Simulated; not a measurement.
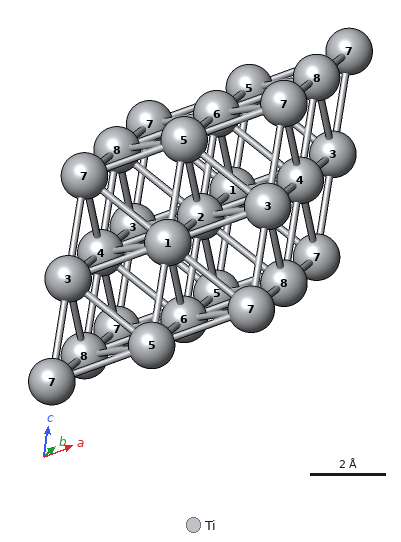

**Figure 1.** The structure (ball-and-stick view of the cell of the calculation, seen slightly off an axis; atoms are numbered from 1 in the order of the input). An atom can appear more than once, as a periodic image. Near neighbours in the periodic cell (some may lie outside the picture): Ti has 12 Ti at 2.87 Å.

## Ti: single-point calculation

System: Ti (Fm-3m, 8 atoms in the cell).
Method: DFT PBEsol, scalar-relativistic, plane waves, PAW, no spin polarisation.

The structure derives from an entry of the Crystallography Open Database. It belongs to a series of runs on one base structure; here: the relaxed cell repeated 8 times. Figures and captions count atoms from 1; the log counts them from 0 in places.

The input:
```yaml
crystal:
  lattice:
    - [0.0, 4.0558423031, -4.0558423031]
    - [4.0558423031, 4.0558423031, 0.0]
    - [4.0558423031, 0.0, -4.0558423031]
  atoms:
    - { symbol: Ti, position: [0.5, 0.0, 0.5] }
    - { symbol: Ti, position: [0.5, 0.5, 0.5] }
    - { symbol: Ti, position: [0.0, 0.0, 0.5] }
    - { symbol: Ti, position: [0.0, 0.5, 0.5] }
    - { symbol: Ti, position: [0.5, 0.0, 0.0] }
    - { symbol: Ti, position: [0.5, 0.5, 0.0] }
    - { symbol: Ti, position: [0.0, 0.0, 0.0] }
    - { symbol: Ti, position: [0.0, 0.5, 0.0] }
basis:
  ecutwfc: 420
kpoints:
  mp_grid: { grid: [8, 8, 8] }
hamiltonian:
  xc: pbesol
scf:
  occupations: { method: gaussian, width: 0.15 }
output:
  forces: true
  stress: true
  eigenvalues: true
```

Command:
```bash
dft run input.yaml --threads 2 --pin off --max-ram 5120MiB --backend cpu --events-out ev --progress --plain --runs-dir out
```

The program's output:
```
Engine: dft, x86_64-unknown-linux-gnu
Pseudopotentials: kind: paw
Pseudopotential: Ti, paw, valence charge 12, recommended cutoff 420 eV (normal), Ti.paw
Functional definition: PBEsol
  exchange = pbesol_x
  correlation = pbesol_c
Crystal: 8 atoms, lattice volume = 133.436 Å³
Basis set: ecut = 420 eV, 2637 PW (Γ), exchange–correlation on 80×80×80 points (8 copies of the dense FFT grid, shifted against one another)
Bands: 58, of which v1, the nominal top of the filled ones, is band 48 counted from 1 (47 counted from 0)
Symmetry: 384 space group operations
Space group: Fm-3m (ITA 225), of the structure as read, at distance tolerance 5.1e-5 Å
k-points: 29 of 512
Non-local potential: Ti, projectors of the file, l = 0: 3, l = 1: 2, l = 2: 3, l = 3: 1
PAW form: soft (Blöchl's): semilocal exchange-correlation on the pseudo side does not see the compensation charge
PAW frozen core: Ti, regenerated for the run's functional, and the local potential with it (the file was generated under x = pbe(κ = 0.804, μ = 0.2195149727645171), c = pbe(β = 0.06672455060314922))
PAW one-centre angular grid: Ti, 590 points (default); XC on 64 Gauss nodes
Initial density: superposition of atomic densities (neutral atoms: chi_scale 0, normalization atom), corrected by the library's trained network
Initial wavefunctions: pseudopotential atomic-orbital guess
Functional: x = pbesol(κ = 0.804, μ = 0.12345679012345678), c = pbesol(β = 0.046)
SCF iter   1: F=—  HF=-19790.812079 eV  |F-HF|=—  |Δ(HF+E_count)|=         —  Δρ=6.73e-3  dr2=4.34e-2  ethr=1.77e-3  ⟨swp⟩=5.4  Hψ=6357  notcnv=0
preconditioner: auto → Kerker (q_TF=auto, 2.583 Å⁻¹)  [metal: Δε(μ)=0.015 eV  Ē_g=2.417 eV  σ=0.150 eV  W_gap=0.06  n_scr=50 (ndim 8)  ℏωp=18.2 eV  f_vac=0.000  D(μ)=13.72/eV (n_scr^D=168)]
SCF iter   2: F=—  HF=-19790.797542 eV  |F-HF|=—  |Δ(HF+E_count)|=   1.45e-2  Δρ=2.94e-3  dr2=8.10e-3  ethr=4.52e-5  ⟨swp⟩=2.1  Hψ=2391  notcnv=0
SCF iter   3: F=—  HF=-19790.795679 eV  |F-HF|=—  |Δ(HF+E_count)|=   1.86e-3  Δρ=4.60e-4  dr2=9.39e-5  ethr=8.44e-6  ⟨swp⟩=3.0  Hψ=3332  notcnv=0
SCF iter   4: F=—  HF=-19790.795663 eV  |F-HF|=—  |Δ(HF+E_count)|=   1.59e-5  Δρ=7.20e-5  dr2=3.25e-6  ethr=9.78e-8  ⟨swp⟩=2.7  Hψ=2791  notcnv=0
SCF iter   5: F=—  HF=-19790.795665 eV  |F-HF|=—  |Δ(HF+E_count)|=   1.40e-6  Δρ=1.79e-5  dr2=3.13e-7  ethr=3.38e-9  ⟨swp⟩=3.0  Hψ=3444  notcnv=0
SCF iter   6: F=-19790.795664 eV  HF=-19790.795664 eV  |F-HF|=2.09e-9  |Δ(HF+E_count)|=   4.72e-8  Δρ=2.65e-6  dr2=7.77e-9  ethr=1.04e-10  ⟨swp⟩=7.0  Hψ=6011  notcnv=0
SCF 1 converged in 6 iterations: F = -19790.795664 eV  dr2 = 7.77e-9
  greatest PAW one-centre occupation: 0.999 electrons in one spin orbital (limit 2), on the Ti atom at site 7 (counted from 0), in its partial waves of l = 0
```

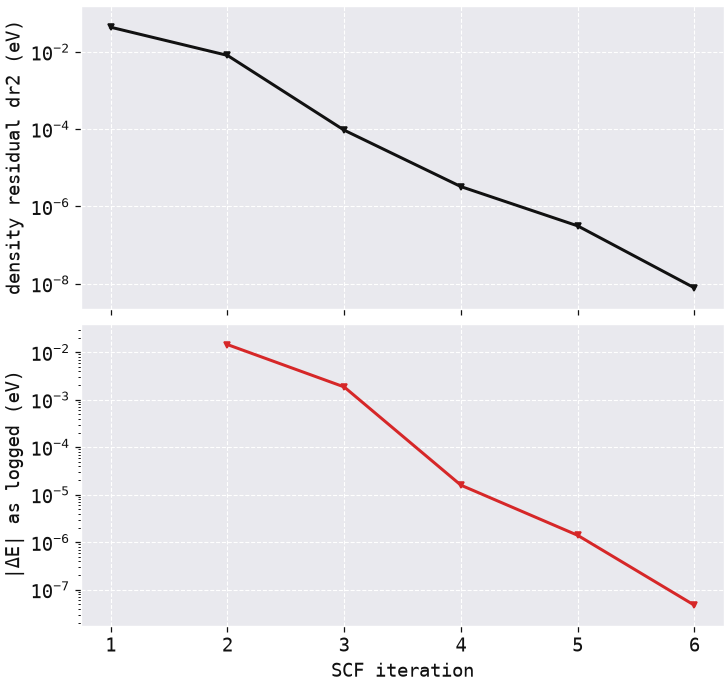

**Figure 2.** Convergence of the self-consistent field: density residual dr2 and size of the energy change against the SCF iteration. The residual falls at every step.

```
SCF converged after 6 iterations
Free energy (F): -19790.795664 eV
Harris-Foulkes:  -19790.795664 eV  (|F-HF|=2.09e-9)
Internal energy: -19790.639532 eV  (E = F + TS)
E sigma→0 (E₀):  -19790.717598 eV
Entropy (-TS):   -0.156132 eV (-19.517 meV/atom)
Fermi energy:    13.784373 eV
--- Per-component energies (eV) ---
  E_band       = -1193.305768
  E_kinetic    = 2186.286880
  E_local      = -6327.925836  (includes V_loc(G=0)·N_el)
  E_nonlocal   = 76.158806
  E_hartree    = 2606.417184
  E_xc         = -775.503060
  E_vxc        = -974.586028  (∫ρ·V_xc dr)
  E_paw        = -8181.148454  (= ΣΔE_a)
  E_vpaw       = -1366.078879  (= ΣTr[D̂ρ^β])
  E_aug_tail   = 0.000876  (compensation charges beyond the density's cutoff)
  E_ewald      = -9376.041004
  E_core_change = 1.115074  (= ΣΔE_core)
  E_smearing   = -0.156132  (= −TS)
  E_closure    = 0.000000  (closes the sum)
  Σ components = -19790.795664   (vs F -19790.795664, Δ=0.00e0)
--- Forces (eV/Å), atoms counted from 1 ---
  atom   1  Ti     0.00000000    -0.00000000    -0.00000000
  atom   2  Ti     0.00000000    -0.00000000    -0.00000000
  atom   3  Ti     0.00000000    -0.00000000     0.00000000
  atom   4  Ti     0.00000000    -0.00000000     0.00000000
  atom   5  Ti     0.00000000    -0.00000000    -0.00000000
  atom   6  Ti     0.00000000    -0.00000000    -0.00000000
  atom   7  Ti     0.00000000    -0.00000000     0.00000000
  atom   8  Ti     0.00000000    -0.00000000     0.00000000
  max |Σ_I F_I| component: 4.78e-28 eV/Å
--- Stress (GPa, compression-positive) ---
        0.094275      -0.000000       0.000000
        0.000000       0.094275       0.000000
        0.000000      -0.000000       0.094275
  P = ⅓ Tr σ = 0.0943 GPa (0.943 kbar)
--- Band table (eV; the first three rows and the last of 29) ---
  k-point 0: bands = ["-42.5787", "-42.4303", "-42.4303", "-42.4303", "-42.4303", "-42.3823", "-42.3823", "-42.3823", "-19.2766", "-19.2766", "-19.2766", "-19.2766", "-19.2228", "-19.2228", "-19.2228", "-18.7707", "-18.7707", "-18.7707", "-18.7707", "-18.7707", "-18.7707", "-18.5979", "-18.5979", "-18.5979", "-18.5979", "-18.5979", "-18.5979", "-18.5979", "-18.5979", "-18.4990", "-18.4990", "-18.4990", "7.6197", "11.0552", "11.0552", "11.0552", "11.1027", "11.1027", "11.1027", "11.1027", "11.9572", "11.9572", "11.9572", "14.5223", "14.5223", "14.5223", "14.5223", "14.5575", "14.5575", "14.5575", "14.5575", "14.5575", "14.5575", "14.5575", "14.5575", "14.6914", "14.6914", "14.6914"]
  k-point 1: bands = ["-42.5731", "-42.4360", "-42.4285", "-42.4285", "-42.4285", "-42.3842", "-42.3842", "-42.3842", "-19.2636", "-19.2636", "-19.2636", "-19.2482", "-19.2085", "-19.2085", "-19.2085", "-18.7815", "-18.7815", "-18.7815", "-18.7642", "-18.7642", "-18.7642", "-18.6165", "-18.6165", "-18.6165", "-18.6045", "-18.6045", "-18.6045", "-18.5942", "-18.5942", "-18.5299", "-18.5028", "-18.5028", "7.7512", "11.0277", "11.1277", "11.1277", "11.1277", "11.1969", "11.1969", "11.1969", "12.0231", "12.0231", "12.0231", "14.1658", "14.1658", "14.1658", "14.3231", "14.5950", "14.5950", "14.6079", "14.6351", "14.6351", "14.6351", "14.6454", "14.6454", "14.6454", "14.7400", "14.7400"]
  k-point 2: bands = ["-42.5572", "-42.4523", "-42.4233", "-42.4233", "-42.4233", "-42.3894", "-42.3894", "-42.3894", "-19.2277", "-19.2277", "-19.2277", "-19.1723", "-19.1723", "-19.1723", "-19.1666", "-18.8074", "-18.8074", "-18.8074", "-18.7457", "-18.7457", "-18.7457", "-18.6678", "-18.6678", "-18.6678", "-18.6235", "-18.6235", "-18.6235", "-18.6171", "-18.5835", "-18.5835", "-18.5137", "-18.5137", "8.1332", "10.7461", "11.3344", "11.3344", "11.3344", "11.4537", "11.4537", "11.4537", "12.2066", "12.2066", "12.2066", "13.6408", "13.6408", "13.6408", "13.9558", "14.3868", "14.4745", "14.4745", "14.4745", "14.6988", "14.6988", "14.8606", "14.8606", "14.9034", "14.9034", "14.9034"]
  k-point 28: bands = ["-42.4661", "-42.4661", "-42.4661", "-42.4661", "-42.3962", "-42.3962", "-42.3962", "-42.3962", "-19.0525", "-19.0525", "-19.0525", "-19.0525", "-18.9615", "-18.9615", "-18.9615", "-18.9615", "-18.9476", "-18.9476", "-18.9476", "-18.9476", "-18.6942", "-18.6942", "-18.6942", "-18.6942", "-18.6901", "-18.6901", "-18.6901", "-18.6901", "-18.5954", "-18.5954", "-18.5954", "-18.5954", "10.4866", "10.4866", "10.4866", "10.4866", "12.4678", "12.4678", "12.4678", "12.4678", "13.0324", "13.0324", "13.0324", "13.0324", "13.2654", "13.2654", "13.2654", "13.2654", "13.4328", "13.4328", "13.4328", "13.4328", "14.4474", "14.4474", "14.4474", "14.4474", "15.8974", "15.8974"]
```

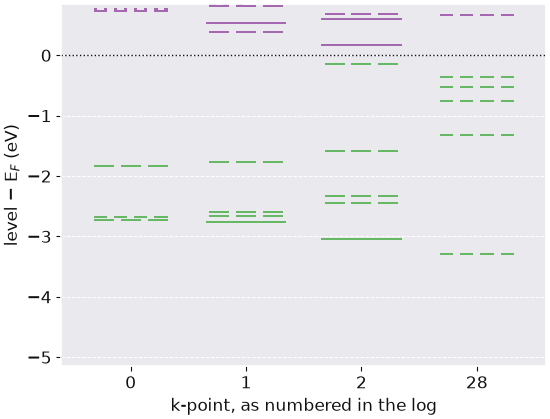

**Figure 3.** Kohn–Sham levels near the Fermi level (dotted) at the few k-points that the log prints; levels within 0.02 eV of each other stand side by side. The system is metallic on the full mesh.

Key numbers:

| quantity | value |
| --- | --- |
| outcome | converged |
| space group (tolerance 0.01 Å) | Fm-3m (225) |
| electrons treated | 96 |
| free energy | −19790.7957 eV |
| Fermi energy | 13.784 eV |
| gap on the k-point mesh | none (metallic) |
| pressure | 0.09 GPa |
| largest force (length of the vector) | under 0.001 eV/Å |
| hardware | 2 threads of Intel Xeon @ 2.50GHz (Skylake/Cascade Lake), 32 GiB of memory available, shared host |
| wall time | 6 s (CPU time 12 s) |
| peak memory | 0.57 GiB |
